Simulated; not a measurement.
**C₂₈H₃₀ (charge −1): single-point calculation**

System: C₂₈H₃₀, charge −1, multiplicity 2.
Method: UKS PBE-D4/def2-TZVP.

The geometry comes from this level: PBE-D4/def2-SVP.

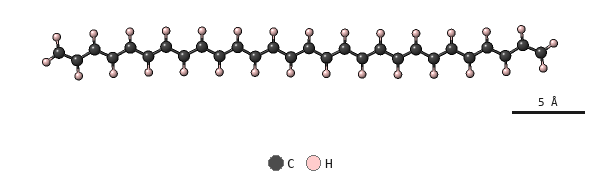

The input geometry (ball-and-stick view, seen on its broad side). Bond lengths as drawn: C–C 1.36 to 1.44 Å and C–H 1.10 to 1.11 Å.

**Input**
```yaml
crystal:
  periodic: [false, false, false]
  atoms:
    - {symbol: C, position_ang: [16.516188, 1.296959, -2.980857]}
    - {symbol: C, position_ang: [15.298737, 0.692409, -2.863461]}
    - {symbol: C, position_ang: [14.065511, 1.328749, -2.491058]}
    - {symbol: C, position_ang: [12.852035, 0.671996, -2.385824]}
    - {symbol: C, position_ang: [11.610475, 1.260298, -2.022714]}
    - {symbol: C, position_ang: [10.406984, 0.566689, -1.926827]}
    - {symbol: C, position_ang: [9.157388, 1.121892, -1.568991]}
    - {symbol: C, position_ang: [7.962697, 0.402191, -1.480261]}
    - {symbol: C, position_ang: [6.707542, 0.934825, -1.125868]}
    - {symbol: C, position_ang: [5.518584, 0.198808, -1.041630]}
    - {symbol: C, position_ang: [4.260623, 0.718815, -0.689302]}
    - {symbol: C, position_ang: [3.074289, -0.025451, -0.607231]}
    - {symbol: C, position_ang: [1.815408, 0.489190, -0.255987]}
    - {symbol: C, position_ang: [0.629767, -0.258011, -0.174626]}
    - {symbol: C, position_ang: [-0.629209, 0.255509, 0.176146]}
    - {symbol: C, position_ang: [-1.815000, -0.491435, 0.257633]}
    - {symbol: C, position_ang: [-3.073710, 0.023829, 0.608536]}
    - {symbol: C, position_ang: [-4.260411, -0.719778, 0.691021]}
    - {symbol: C, position_ang: [-5.518112, -0.198792, 1.042894]}
    - {symbol: C, position_ang: [-6.707434, -0.934069, 1.127701]}
    - {symbol: C, position_ang: [-7.962455, -0.400588, 1.481611]}
    - {symbol: C, position_ang: [-9.157228, -1.119961, 1.570579]}
    - {symbol: C, position_ang: [-10.407053, -0.564615, 1.927996]}
    - {symbol: C, position_ang: [-11.610220, -1.258622, 2.023402]}
    - {symbol: C, position_ang: [-12.852578, -0.671149, 2.385781]}
    - {symbol: C, position_ang: [-14.065274, -1.329146, 2.490329]}
    - {symbol: C, position_ang: [-15.299889, -0.693209, 2.859250]}
    - {symbol: C, position_ang: [-16.517572, -1.297273, 2.974333]}
    - {symbol: H, position_ang: [16.639534, 2.375797, -2.786038]}
    - {symbol: H, position_ang: [17.414581, 0.731470, -3.271921]}
    - {symbol: H, position_ang: [15.234021, -0.393509, -3.070946]}
    - {symbol: H, position_ang: [14.097037, 2.413422, -2.276779]}
    - {symbol: H, position_ang: [12.839732, -0.414077, -2.603550]}
    - {symbol: H, position_ang: [11.604501, 2.344082, -1.802219]}
    - {symbol: H, position_ang: [10.426532, -0.517579, -2.150275]}
    - {symbol: H, position_ang: [9.125470, 2.204235, -1.343383]}
    - {symbol: H, position_ang: [8.004289, -0.680342, -1.707831]}
    - {symbol: H, position_ang: [6.658475, 2.016038, -0.897120]}
    - {symbol: H, position_ang: [5.572992, -0.882533, -1.271496]}
    - {symbol: H, position_ang: [4.202490, 1.799422, -0.458929]}
    - {symbol: H, position_ang: [3.134624, -1.106201, -0.837967]}
    - {symbol: H, position_ang: [1.753750, 1.569653, -0.025147]}
    - {symbol: H, position_ang: [0.691897, -1.338563, -0.405425]}
    - {symbol: H, position_ang: [-0.691218, 1.336090, 0.406828]}
    - {symbol: H, position_ang: [-1.753635, -1.572002, 0.027215]}
    - {symbol: H, position_ang: [-3.133582, 1.104736, 0.838644]}
    - {symbol: H, position_ang: [-4.202889, -1.800585, 0.461463]}
    - {symbol: H, position_ang: [-5.571966, 0.882776, 1.271837]}
    - {symbol: H, position_ang: [-6.658999, -2.015475, 0.899771]}
    - {symbol: H, position_ang: [-8.003741, 0.682107, 1.708449]}
    - {symbol: H, position_ang: [-9.125365, -2.202402, 1.345571]}
    - {symbol: H, position_ang: [-10.426741, 0.519671, 2.151267]}
    - {symbol: H, position_ang: [-11.603430, -2.342273, 1.802383]}
    - {symbol: H, position_ang: [-12.840793, 0.415053, 2.603228]}
    - {symbol: H, position_ang: [-14.095017, -2.414098, 2.277506]}
    - {symbol: H, position_ang: [-15.235650, 0.392791, 3.066584]}
    - {symbol: H, position_ang: [-16.641113, -2.376482, 2.780537]}
    - {symbol: H, position_ang: [-17.415901, -0.731309, 3.265158]}
basis:
  gaussian: {orbitals: def2-TZVP, fitting: {mean_field: def2-universal-jkfit}, initial_orbitals: start.molden}
total_charge: -1
magnetization: {spin_polarized: true, initial_magnetization: 1}
hamiltonian: {xc: pbe, dispersion: d4}
scf: {omitted_lower_state_checks: [starts]}
output: {orbitals: {seedname: orbitals}}
```

Hardware: 2 CPU threads, shared host.

Launch command:
```bash
dft run in.yaml --threads 2 --pin off --events-out ev --progress --plain --max-ram 31744MiB --backend cuda --devices 0, --max-vram 18GiB
```

**Log**
```
Functional definition: PBE
  name "PBE"
  cite "Perdew, Burke & Ernzerhof, Phys. Rev. Lett. 77, 3865 (1996) doi:10.1103/PhysRevLett.77.3865"
  parent pbe
  parameter kappa = 0.804
  parameter beta = 0.06672455060314922
  exchange = pbe_x(kappa = kappa, mu = beta*pi^2/3)
  correlation = pbe_c(beta = beta)
these checks for a lower state are left out or cut short: starts
2640 factors; integrals over basis functions are off by at most 3.5e-1 eV
mean field evaluation 1: about -29494.0503 eV, gradient 1.4e1 eV
mean field evaluation 2: about -29494.6128 eV, gradient 7.6e-1 eV
mean field evaluation 4: about -29494.5914 eV, gradient 4.8e-1 eV
mean field evaluation 8: about -29494.5929 eV, gradient 2.7e-5 eV
mean field -29494.59287827 eV, -1083.9062961234 hartree, gradient 2.7e-5 eV, S^2 0.760806; 0 other end points of the search recorded, 0 dependent functions left out
reference -29494.59302457 eV, -1083.9063014999 hartree; 100, 99 occupied and 948, 949 virtual orbitals, 2640 factors
Total energy: -29496.12559386 eV, -1083.9626223824 hartree
Checks for a lower state left out: starts
```

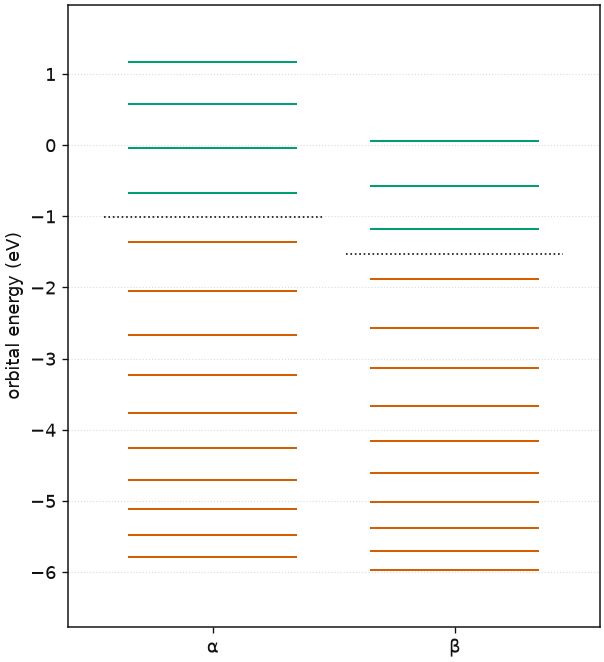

Orbital energies near the frontier for α and β spins; the dotted line parts filled from empty levels, and levels within 0.02 eV of each other stand side by side. α: highest filled −1.37 eV, lowest empty −0.67 eV, 0.70 eV apart; β: highest filled −1.88 eV, lowest empty −1.17 eV, 0.71 eV apart.

**Key numbers**

```tsv
quantity	value
outcome	converged
total energy	−29496.1256 eV
mean-field energy	−29494.5930 eV
dispersion energy	−1.5326 eV
⟨S²⟩	0.761
SCF solution under orbital rotations	stable
HOMO (either spin)	−1.37 eV
LUMO (either spin)	−1.17 eV
wall time	16 s (CPU time 20 s)
peak memory	1.5 GiB
```

Hardware used: one NVIDIA H100 GPU, with 2 threads of AMD EPYC 7R13. The machine and GPU were shared with other jobs. The program was a development build.
